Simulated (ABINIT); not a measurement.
# Band structure of KMgF₃

KMgF₃, cubic, space group Pm3̄m (No. 221); a = 3.986 Å. These bands were calculated in ABINIT with the PBE functional (a plane-wave cutoff of 1034 eV). Dots are the computed points. Zero is the top of the valence band.

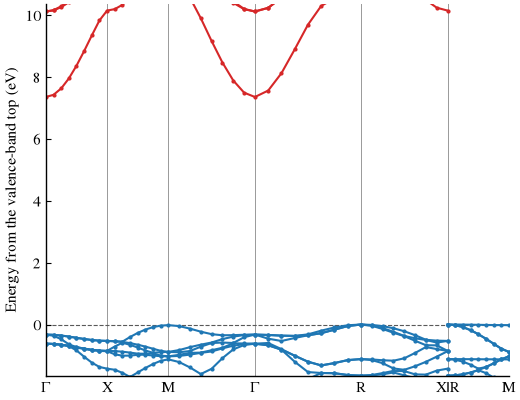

On the lines shown, the highest filled state is at R, the lowest empty one at Γ. The gap between them is 7.35 eV and indirect; the smallest vertical gap is 7.68 eV, at Γ. PBE as a rule gives too small a gap, so the measured one is probably larger.

| point | highest filled (eV) | lowest empty (eV) | difference (eV) |
| --- | --- | --- | --- |
| Γ | −0.33 | 7.35 | 7.68 |
| X | −0.53 | 10.15 | 10.68 |
| M | −0.02 | 10.94 | 10.96 |
| R | 0.00 | 10.48 | 10.48 |

Some of these levels lie outside the frame of the plot.

Wall times in the study that this comes from, which may hold more runs than are used here (ABINIT, PBE, KMgF3, 5 atoms, cutoff 38 Ha), all on 1 thread of Arm Neoverse V2, shared host:

| run | k-mesh | wall time |
| --- | --- | --- |
| SCF | 6×6×6 | 80 s |
| bands | – | 1.7 min |

Each time is that of one step. Some steps read the files of earlier runs, which need not all be listed here.
